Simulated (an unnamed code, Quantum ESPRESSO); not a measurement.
# AlN (P6_3mc): third-order response, part 3 of 3

Aim: Raman and infrared lines of AlN (P6_3mc).

Quantum ESPRESSO 8.0 development, patched; DFT LDA, scalar-relativistic, plane waves, PseudoDojo norm-conserving pseudopotentials.

So far, highest mode moved by the LO-TO term (cm⁻¹): step 9 (modes along a direction of q (1 0 0)) 921. The relaxed cell has a = 3.082, c = 4.933 Å (conventional setting).

The database entry behind the starting cell differs from later determinations by our own check (inner coordinate u about 0.002 short), so it need not match the best structure at ambient conditions.

### Step 10. The LO-TO splitting (0 0 1)

Contents of dynmat.in:

```
&input
   fildyn = 'g.dyn'
   asr = 'crystal'
   fileig = 'dynmat.eig'
   q(1) = 0.0
   q(2) = 0.0
   q(3) = 1.0
/
```

Command:

```console
$ dynmat.x -in dynmat.in > dynmat.out
```

The log of the run:

```text
[banner, memory and clock lines left out]
Program DYNMAT v.8.0dev

     Reading Dynamical Matrix from file g.dyn
     ...Force constants read
     ...epsilon and Z* read
     ...Raman cross sections read
     Acoustic Sum Rule: || Z*(ASR) - Z*(orig)|| =    7.716610E-04
     Acoustic Sum Rule: ||dyn(ASR) - dyn(orig)||=    8.120175E-06

     Polarizability (A^3 units)
     multiply by 0.467163 for Clausius-Mossotti correction (not under assume_isolated = 'mt')
        10.817948    0.000000    0.000000
         0.000000   10.817948   -0.000000
         0.000000   -0.000000   11.518865

     IR activities are in (D/A)^2/amu units
     Raman activities are in A^4/amu units
     multiply Raman by 0.047629 for Clausius-Mossotti correction (not under assume_isolated = 'mt')

# mode   [cm-1]    [THz]      IR          Raman   depol.fact
    1     -0.00   -0.0000    0.0000         0.0000    0.3441
    2      0.00    0.0000    0.0000         0.0000    0.1831
    3      0.00    0.0000    0.0000         0.0000    0.7499
    4    241.55    7.2415    0.0000         0.0580    0.7500
    5    241.55    7.2415    0.0000         0.0580    0.7500
    6    554.79   16.6322    0.0000         0.0000    0.7405
    7    672.69   20.1668    0.0000         9.7211    0.7500
    8    672.69   20.1668    0.0000         9.7211    0.7500
    9    683.45   20.4892   31.4902         5.0173    0.7500
   10    683.45   20.4892   31.4902         5.0173    0.7500
   11    735.80   22.0587    0.0000         0.0000    0.7358
   12    895.32   26.8411   35.6867        21.0784    0.7474

[end of the log left out, with the tail of the file of modes that dynmat.x writes under the same name]
```

Read from the output:

* highest mode moved by the LO-TO term: 895.3 cm⁻¹

Zone-centre frequencies as printed; negative means imaginary. Modes:

| mode | frequency (cm⁻¹) |
| --- | --- |
| 1 | 0 |
| 2 | 0 |
| 3 | 0 |
| 4 | 241.6 |
| 5 | 241.6 |
| 6 | 554.8 |
| 7 | 672.7 |
| 8 | 672.7 |
| 9 | 683.5 |
| 10 | 683.5 |
| 11 | 735.8 |
| 12 | 895.3 |

The field moves one mode, from 625 to 895 cm⁻¹; the others stay.

### Step 11. The LO-TO splitting (1 1 1)

Contents of dynmat.in:

```
&input
   fildyn = 'g.dyn'
   asr = 'crystal'
   fileig = 'dynmat.eig'
   q(1) = 1.0
   q(2) = 1.0
   q(3) = 1.0
/
```

Command:

```console
$ dynmat.x -in dynmat.in > dynmat.out
```

The log of the run:

```text
[banners, grids, parts of the stress and lines that vanish by symmetry left out]
[banner, memory and clock lines left out]
Program DYNMAT v.8.0dev

     Reading Dynamical Matrix from file g.dyn
     ...Force constants read
     ...epsilon and Z* read
     ...Raman cross sections read
     Acoustic Sum Rule: || Z*(ASR) - Z*(orig)|| =    7.716610E-04
     Acoustic Sum Rule: ||dyn(ASR) - dyn(orig)||=    8.120175E-06

     Polarizability (A^3 units)
     multiply by 0.467163 for Clausius-Mossotti correction (not under assume_isolated = 'mt')
        10.817948    0.000000    0.000000
         0.000000   10.817948   -0.000000
         0.000000   -0.000000   11.518865

     IR activities are in (D/A)^2/amu units
     Raman activities are in A^4/amu units
     multiply Raman by 0.047629 for Clausius-Mossotti correction (not under assume_isolated = 'mt')

# mode   [cm-1]    [THz]      IR          Raman   depol.fact
    1     -0.00   -0.0000    0.0000         0.0000    0.4024
    2      0.00    0.0000    0.0000         0.0000    0.1748
[...]
11    735.80   22.0587    0.0000         0.0000    0.7464
   12    913.04   27.3722   32.6642         9.5105    0.7484

[end of the log left out, with the tail of the file of modes that dynmat.x writes under the same name]
```

This step gave:

```
highest mode moved by the LO-TO term : 913.0 cm⁻¹
```

Zone-centre frequencies as printed; negative means imaginary. Modes:

```
mode  frequency (cm⁻¹)
   1                 0
   2                 0
   3                 0
   4             241.6
   5             241.6
   6             554.8
   7             644.4
   8             672.7
   9             672.7
  10             683.5
  11             735.8
  12               913
```

The field moves 2 modes; the highest of them now lies at 913 cm⁻¹, where the highest that moved away lay at 684.

### Step 12. The same in the unnamed code

A second program on the same cell, potentials, cutoff and meshes tests the implementation of the phonon response, not its convergence. Its field response is summed in its own way. Its k mesh is centred on Γ.

This step: DFT LDA, scalar-relativistic, plane waves, PseudoDojo norm-conserving pseudopotentials (unnamed code).

Contents of input.yaml:

```yaml
crystal:
  lattice:
    - [3.0821371063, 0.0, 0.0]
    - [-1.5410685539, 2.6692090315, 0.0]
    - [0.0, 0.0, 4.9334654811]
  atoms:
    - { symbol: Al, position: [0.3333333333, 0.6666666667, -0.000977205] }
    - { symbol: Al, position: [0.6666666667, 0.3333333333, 0.499022795] }
    - { symbol: "N", position: [0.3333333333, 0.6666666667, 0.380977205] }
    - { symbol: "N", position: [0.6666666667, 0.3333333333, 0.880977205] }
kpoints:
  mp_grid: { grid: [9, 9, 6] }
hamiltonian:
  xc: lda
  pseudopotentials: { kind: nc, accuracy: standard }
scf:
  occupations: { method: fixed }
output:
  eigenvalues: true
basis:
  ecutwfc: 1142.878
phonons:
  method: dfpt
  dielectric: true
  rigid_motions: translations
  raman: true
```

Command:

```console
$ dft run input.yaml --threads 8 --pin off --max-ram 16384MiB --backend cpu --events-out ev --progress --plain --runs-dir out
```

The log of the run:

```text
Warning: basis.ecutwfc = 1142.878 eV is below the records' recommended 1142.878222 eV, and the density's cutoff is lower with it unless basis.ecutrho_ratio is high enough to keep the records' density cutoff: compare with a run at a higher cutoff
Engine: dft, x86_64-unknown-linux-gnu
Pseudopotentials: kind: nc
Pseudopotential: Al, nc, valence charge 3, recommended cutoff 598.650497 eV (normal), Al.nc.paw (PseudoDojo's, or run here from an input of PseudoDojo's; its table is named by hamiltonian.pseudopotentials.accuracy)
Pseudopotential: N, nc, valence charge 5, recommended cutoff 1142.878222 eV (normal), N.nc.paw (PseudoDojo's, or run here from an input of PseudoDojo's; its table is named by hamiltonian.pseudopotentials.accuracy)
Functional definition: SPW92
  exchange = slater_x
  correlation = pw_c
Crystal: 4 atoms, lattice volume = 40.587 Å³
Basis set: ecut = 1142.878 eV, 3561 PW (Γ), exchange–correlation on 72×72×120 points (8 copies of the dense FFT grid, shifted against one another)
Bands: 12, of which v1, the nominal top of the filled ones, is band 8 counted from 1 (7 counted from 0)
Symmetry: 12 space group operations
k-points: 140 of 486 (irreducible under 2 space group operations, time reversal used)
Non-local potential: Al, projectors of the file, l = 0: 2, l = 1: 2, l = 2: 2
Non-local potential: N, projectors of the file, l = 0: 2, l = 1: 2
Initial density: superposition of atomic densities (chi_scale 0.1, normalization cell, long waves kept (reshape's long-wave potential 0.00 eV rms))
Initial wavefunctions: pseudopotential atomic-orbital guess
Functional: x = slater, c = lda
SCF iter   1: F=—  HF=-702.211707 eV  |F-HF|=—  |Δ(HF+E_count)|=         —  Δρ=1.49e-1  dr2=1.05e1  ethr=3.10e-3  ⟨swp⟩=5.0  Hψ=9657  notcnv=0  defer=269
preconditioner: auto → none  [insulator: Δε(μ)=5.940 eV  Ē_g=14.515 eV  n_scr=2 (ndim 8)  ℏωp=23.3 eV  f_vac=0.000  ε∞_Penn≈3.6]
SCF iter   2: F=—  HF=-699.408744 eV  |F-HF|=—  |Δ(HF+E_count)|=    2.80e0  Δρ=7.58e-2  dr2=1.37e0  ethr=3.10e-3  ⟨swp⟩=4.8  Hψ=5923  notcnv=0  defer=276
SCF iter   3: F=—  HF=-699.013742 eV  |F-HF|=—  |Δ(HF+E_count)|=   3.95e-1  Δρ=2.15e-2  dr2=9.35e-2  ethr=3.10e-3  ⟨swp⟩=2.3  Hψ=4089  notcnv=0  defer=278
SCF iter   4: F=—  HF=-698.991201 eV  |F-HF|=—  |Δ(HF+E_count)|=   2.25e-2  Δρ=1.32e-3  dr2=2.27e-4  ethr=5.85e-4  ⟨swp⟩=2.0  Hψ=1963  notcnv=0  defer=280
SCF iter   5: F=—  HF=-698.991111 eV  |F-HF|=—  |Δ(HF+E_count)|=   9.02e-5  Δρ=1.57e-4  dr2=4.34e-6  ethr=1.42e-6  ⟨swp⟩=2.0  Hψ=2826  notcnv=0  defer=280
SCF iter   6: F=—  HF=-698.991109 eV  |F-HF|=—  |Δ(HF+E_count)|=   1.70e-6  Δρ=1.34e-5  dr2=2.76e-8  ethr=2.71e-8  ⟨swp⟩=2.2  Hψ=2483  notcnv=0  defer=138
SCF iter   7: F=—  HF=-698.991093 eV  |F-HF|=—  |Δ(HF+E_count)|=   1.60e-5  Δρ=1.60e-6  dr2=6.68e-10  ethr=1.73e-10  ⟨swp⟩=2.7  Hψ=2862  notcnv=0
SCF iter   8: F=-698.991093 eV  HF=-698.991093 eV  |F-HF|=7.96e-13  |Δ(HF+E_count)|=  2.22e-10  Δρ=2.59e-7  dr2=6.92e-12  ethr=1.00e-12  ⟨swp⟩=9.0  Hψ=12889  notcnv=0
SCF 1 converged in 8 iterations: F = -698.991093 eV  dr2 = 6.92e-12
NSCF: frozen V_eff on 4 k-points
DFPT response loops at Γ: preconditioner auto → none (the input reference at scf.mixing.eps_inf says where Resta's filter doesn't serve); β = 0.50; Broyden in place of MSR1
── the response to a field inside a basis, on 14×14×8 k-points: an SCF that follows is theirs, and a resumed run solves both again ──
Bands: 9, of which v1, the nominal top of the filled ones, is band 8 counted from 1 (7 counted from 0)
k-points: 224 of 1568 (irreducible under 4 space group operations, time reversal used)
Initial density: handed on by an earlier stage of this run
Initial wavefunctions: pseudopotential atomic-orbital guess (no wavefunctions were taken with the density)
Eigensolver: Dense (224 Hₖ)
SCF iter   1: F=—  HF=-698.988322 eV  |F-HF|=—  |Δ(HF+E_count)|=         —  Δρ=6.38e-5  dr2=2.59e-7  ethr=1.00e-1
preconditioner: auto → none  [insulator: Δε(μ)=4.721 eV  Ē_g=11.266 eV  n_scr=2 (ndim 8)  ℏωp=23.3 eV  f_vac=0.001  ε∞_Penn≈5.3]
SCF iter   2: F=—  HF=-698.988322 eV  |F-HF|=—  |Δ(HF+E_count)|=   2.78e-7  Δρ=3.20e-5  dr2=6.56e-8  ethr=1.62e-9
SCF iter   3: F=—  HF=-698.988323 eV  |F-HF|=—  |Δ(HF+E_count)|=   1.05e-7  Δρ=9.39e-6  dr2=2.74e-8  ethr=4.10e-10
SCF iter   4: F=-698.988323 eV  HF=-698.988323 eV  |F-HF|=4.32e-12  |Δ(HF+E_count)|=   6.37e-9  Δρ=2.81e-7  dr2=2.40e-11  ethr=1.71e-10
SCF 1 converged in 4 iterations: F = -698.988323 eV  dr2 = 2.40e-11
DFPT response loops at Γ: mixed as the last ones told, above
DFPT response loops at Γ: mixed as the last ones told, above
SCF converged after 8 iterations
Free energy (F): -698.991093 eV
Harris-Foulkes:  -698.991093 eV  (|F-HF|=7.96e-13)
Internal energy: -698.991093 eV  (E = F + TS)
E sigma→0 (E₀):  -698.991093 eV
Fermi energy:    7.136772 eV
--- Per-component energies (eV) ---
  E_band       = 29.797198
  E_kinetic    = 449.542425
  E_local      = -431.002583  (includes V_loc(G=0)·N_el)
  E_nonlocal   = -39.148318
  E_hartree    = 151.311627
  E_xc         = -232.173794
  E_vxc        = -252.217570  (∫ρ·V_xc dr)
  E_ewald      = -597.520450
  E_smearing   = -0.000000  (= −TS)
  E_closure    = -0.000000  (closes the sum)
  Σ components = -698.991093   (vs F -698.991093, Δ=0.00e0)
--- Band table (eV; the first three rows and the last of 140) ---
  k-point 0: bands = [... 4 lower, 6.2436, 6.9084, 6.9084, 7.1368, 11.6284, 13.9372, 17.8369, 18.3165]
  k-point 1: bands = [... 4 lower, 6.2857, 6.5410, 6.8614, 6.8614, 12.1005, 14.0113, 17.6581, 18.2848]
  k-point 2: bands = [... 4 lower, 6.4025, 6.4025, 6.7349, 6.7349, 13.0245, 14.0962, 17.3647, 18.3354]
  k-point 139: bands = [... 4 lower, 4.4848, 4.4848, 6.0228, 6.0228, 13.7237, 13.7237, 16.5200, 16.5200]
--- Phonons (Γ-DFPT): 4 representative perturbations + reference, on 140 of 486 k-points (Σ response iterations 12) ---
  k mesh reduced under 2 symmetry operations, with k and −k counted as one. Each operation leaves every solved perturbation unchanged. A smaller set is not considered because the run solves the response to a homogeneous field
  ASR residual: 1.898e-4 → 0.000e0 eV/Å²; symmetrization residual: 2.032e-6 eV/Å²
  ASR residual per site (eV/Å²): 4.24e-5 4.24e-5 1.90e-4 1.90e-4
  Γ frequencies (cm⁻¹): 0.00 0.00 0.00 241.56 241.56 554.79 625.24 672.70 672.70 683.45 683.45 735.79
  ε∞ (high-frequency dielectric tensor):
        4.347156    -0.000000    -0.000000
       -0.000000     4.347156    -0.000000
       -0.000000     0.000000     4.565673
  ε⁰ (static dielectric tensor: ions relaxed, cell fixed):
        7.888640    -0.000000     0.000000
       -0.000000     7.888640     0.000000
        0.000000     0.000000     9.362625
  ε⁰ − ε∞ (ionic part):
        3.541484    -0.000000     0.000000
       -0.000000     3.541484     0.000000
        0.000000     0.000000     4.796952
  softest optical mode at Γ: 241.56 cm⁻¹; the repairs (sum rule, projections) moved no ω² at Γ by more than (2.04 cm⁻¹)²
  Born effective charges Z* (e; rows j = field, columns β = displacement):
    site 0:
         2.50807   -0.00000   -0.00000
        -0.00000    2.50807   -0.00000
         0.00000    0.00000    2.67039
    site 1:
         2.50807   -0.00000    0.00000
        -0.00000    2.50807   -0.00000
         0.00000   -0.00000    2.67039
    site 2:
        -2.50807    0.00000    0.00000
         0.00000   -2.50807    0.00000
        -0.00000    0.00000   -2.67039
    site 3:
        -2.50807    0.00000   -0.00000
         0.00000   -2.50807   -0.00000
        -0.00000   -0.00000   -2.67039
  Z* charge neutrality: 6.784e-4 e pre-enforcement
  solved inside a basis spanned on kpoints, on 14×14×8 k-points: ε∞ is read to err by 1.1e-2, Z* by 8.8e-3 e (field_mesh: kpoints solves on kpoints); Z* is corrected for what the basis lacks
  Raman tensors (in the event stream and the table raman_tensors.tsv): an entry may err by 3.1e-3 Å², one of the second-order susceptibility by 1.0e-2 pm/V (basis, points and sum rule); their sum over the sites missed zero by 7.414e-5 Å² ahead of its enforcement
  optical modes at Γ without the LO–TO term, one row a degenerate level:
      ω (cm⁻¹)  modes    IR ((D/Å)²/amu)  static Raman (Å⁴/amu)  depolarisation
        241.56      2             0.0000                 0.1208           0.750
        554.79      1             0.0000                 0.0000               —
        625.24      1            35.6855                21.2300           0.748
        672.70      2             0.0000                19.6775           0.750
        683.45      2            62.9580                10.0072           0.750
        735.79      1             0.0000                 0.0000               —
  optical modes at Γ + LO–TO along q̂ = [1.0000, 0.0000, 0.0000]:
      ω (cm⁻¹)  modes    IR ((D/Å)²/amu)  static Raman (Å⁴/amu)  depolarisation
        241.56      2             0.0000                 0.1208           0.750
        554.79      1             0.0000                 0.0000               —
        625.24      1            35.6855                21.2300           0.748
        672.70      2             0.0000                19.6775           0.750
        683.45      1            31.4790                 5.0036           0.750
        735.79      1             0.0000                 0.0000               —
        920.67      1            31.4790                 5.1484           0.750
  optical modes at Γ + LO–TO along q̂ = [0.0000, 1.0000, 0.0000]:
      ω (cm⁻¹)  modes    IR ((D/Å)²/amu)  static Raman (Å⁴/amu)  depolarisation
        241.56      2             0.0000                 0.1208           0.750
        554.79      1             0.0000                 0.0000               —
        625.24      1            35.6855                21.2300           0.748
        672.70      2             0.0000                19.6775           0.750
        683.45      1            31.4790                 5.0036           0.750
        735.79      1             0.0000                 0.0000               —
        920.67      1            31.4790                 5.1484           0.750
  optical modes at Γ + LO–TO along q̂ = [0.0000, 0.0000, 1.0000]:
      ω (cm⁻¹)  modes    IR ((D/Å)²/amu)  static Raman (Å⁴/amu)  depolarisation
        241.56      2             0.0000                 0.1208           0.750
        554.79      1             0.0000                 0.0000               —
        672.70      2             0.0000                19.6775           0.750
        683.45      2            62.9580                10.0072           0.750
        735.79      1             0.0000                 0.0000               —
        895.36      1            35.6855                10.0074           0.548
```

Wall time 2.9 min (8 threads); peak memory 2.4 GiB; 18 min of CPU time.

Read from the output:

```
sum-rule residual before enforcement             : 1.90e-4 eV/Å²
miss of the charge sum rule                      : 6.78e-4 e
estimated error of the dielectric tensor         : 0.01141
estimated error of the Born charges              : 0.008761 e
mean high-frequency dielectric constant          : 4.420
largest Born charge in size (third of the trace) : 2.562 e
mean static dielectric constant                  : 8.380
highest mode moved by the LO-TO term             : 920.7 cm⁻¹
```

Transverse modes. Infrared lines, with heights relative to the strongest:

```csv
position (cm⁻¹),label,"IR intensity ((D/Å)²/amu), degenerate modes summed, relative"
242,E2,0.0
555,B1,0.0
625,A1,57
673,E2,0.0
683,E1,100
736,B1,0.0
```

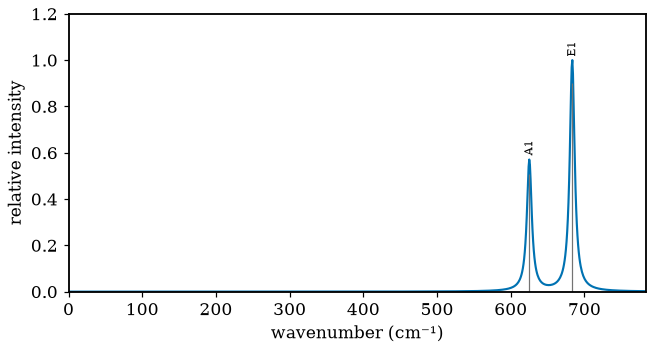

The infrared spectrum, broadened with Lorentzians of width 8 cm⁻¹; bars mark the lines.

Activity x (w_L - w)^4 (n + 1)/w, 532 nm, 300 K. Lines of the Raman spectrum (strongest = 100):

```csv
position (cm⁻¹),label,"Stokes intensity, strongest 100"
242,E2,2.2
555,B1,0.0
625,A1,100
673,E2,84
683,E1,42
736,B1,0.0
```

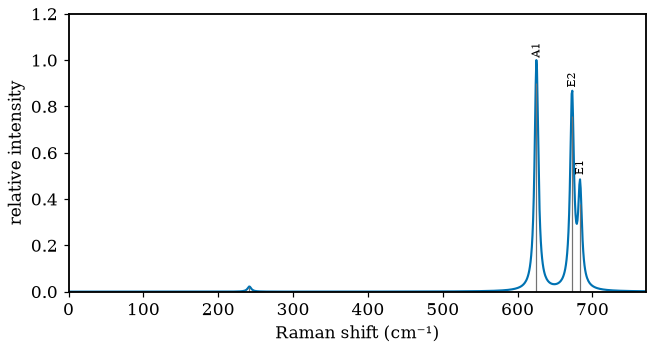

The Raman spectrum, broadened with Lorentzians of width 6 cm⁻¹; bars mark the lines.

### Step 13. Side by side: QE PseudoDojo and the unnamed code, PseudoDojo

Numbers from this step:

* root-mean-square difference: 0.01 cm⁻¹
* largest difference: 0.01 cm⁻¹

Frequencies side by side, by row:

| q (reciprocal lattice) | mode | QE PseudoDojo (cm⁻¹) | unnamed code, PseudoDojo (cm⁻¹) |
| --- | --- | --- | --- |
| 0 0 0 | 1 | 0 | 0 |
| 0 0 0 | 2 | 0 | 0 |
| 0 0 0 | 3 | 0 | 0 |
| 0 0 0 | 4 | 241.6 | 241.6 |
| 0 0 0 | 5 | 241.6 | 241.6 |
| 0 0 0 | 6 | 554.8 | 554.8 |
| 0 0 0 | 7 | 625.2 | 625.2 |
| 0 0 0 | 8 | 672.7 | 672.7 |
| 0 0 0 | 9 | 672.7 | 672.7 |
| 0 0 0 | 10 | 683.5 | 683.5 |
| 0 0 0 | 11 | 683.5 | 683.5 |
| 0 0 0 | 12 | 735.8 | 735.8 |

The two runs side by side. Further quantities:

```
                                                                               quantity  QE PseudoDojo  unnamed, PseudoDojo
                                                                                mean ε∞          4.422                4.42
largest Born charge in size (e; the first before, the second after the charge sum rule)          2.563               2.562
                                                       summed IR intensity ((D/Å)²/amu)          98.67               98.64
                                                         summed Raman activity (Å⁴/amu)          50.67               51.04
```

At the zone centre the largest difference (acoustic modes at Γ apart) is 0.001 % of the highest mode.

### Step 14. Results

| Property | Result |
| --- | --- |
| space group after relaxation | P6_3mc |
| volume per atom | 10.1 Å³ |
| gap on the k-mesh | 4.49 eV |
| highest optical zone-centre mode (no LO-TO term) | 735.8 cm⁻¹ |
| lowest optical zone-centre mode | 241.6 cm⁻¹ |
| highest mode moved by the LO-TO term | 920.6 cm⁻¹ |
| mean high-frequency dielectric constant | 4.42 |
| largest Born charge in size (third of the trace) | 2.56 e |
| mean static dielectric constant | 8.38 |
| imaginary optical modes at the zone centre (no q mesh in this session) | none |
| largest difference from the unnamed code, PseudoDojo | 0.01 cm⁻¹ |

**Reading.** The largest Raman activity of AlN (P6_3mc) lies at 625 cm⁻¹ and the strongest infrared line at 683 cm⁻¹ (transverse modes). At the LDA level the optical modes of AlN (P6_3mc) at the zone centre (no LO-TO term) run from 242 to 736 cm⁻¹. Along the directions run, the highest mode that the macroscopic field moves lies at 921 cm⁻¹. Lattice motion raises the mean dielectric constant from 4.422 to 8.383. The Born charge of Al is 2.562 e against a formal charge of +3, somewhat under it. Of the 9 optical modes, 4 are Raman active alone, 2 are silent and 3 are both infrared and Raman active. QE PseudoDojo and the unnamed code, PseudoDojo agree to 0.01 cm⁻¹ (0.001 % of the highest mode compared) on all solved modes but the acoustic ones at Γ, without the LO-TO term. These are harmonic frequencies at zero temperature: anharmonic shifts and linewidths and thermal expansion are left out. The build is a development version in which the Raman tensors of release 7.5 are mended; dynmat.x leaves out the electro-optic term of LO lines.

Computed beside measured:

| quantity | measured | LDA PseudoDojo norm-conserving, Quantum ESPRESSO |
| --- | --- | --- |
| lattice constant a (Å) | 3.111 | 3.082 (-0.9 %) |
| Raman mode, E2(low) (cm⁻¹) | 247.6 | 242 (-2.4 %) |
| Raman mode, A1(TO) (cm⁻¹) | 610.4 | 625 (+2.4 %) |
| Raman mode, E2(high) (cm⁻¹) | 656.1 | 673 (+2.5 %) |
| Raman mode, E1(TO) (cm⁻¹) | 669.1 | 683 (+2.1 %) |

Measured values from arxiv:1112.6088 (2011) and pmc:10004678 (2023).

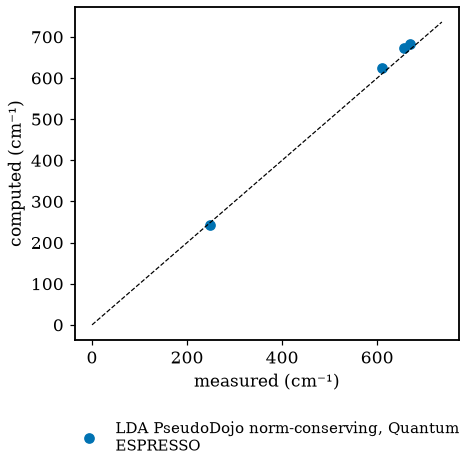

Computed against measured frequencies; the dashed line marks agreement.

Verdict: Measured modes were matched to the nearest mode of that symmetry; at LDA PseudoDojo norm-conserving, Quantum ESPRESSO, 4 of them have a partner, and the computed frequencies miss them by 2.4 % on average (mean signed +1.2 %), which is good agreement. The lattice constant a is off by -0.9 %: fair agreement. The grades are ours: good and fair within 0.7 and 1.5 % for the lattice constant a and 3 and 7 % for the Raman mode. Zero-point motion and thermal expansion (measured at up to 300 K) are not in the computed lattice constants and Raman mode.

[Host names and launcher messages were left out of these logs when they were recorded.]

[Logs are printed without paths, hosts, clocks, repeated set-up lines and the standing remarks that a program may print on its own settings, such as how far it seeks lower states.]

[Hosts, paths, dates, database ids (printed as entryN), source tags and the programs' standing remarks are cut or masked in the printed files.]
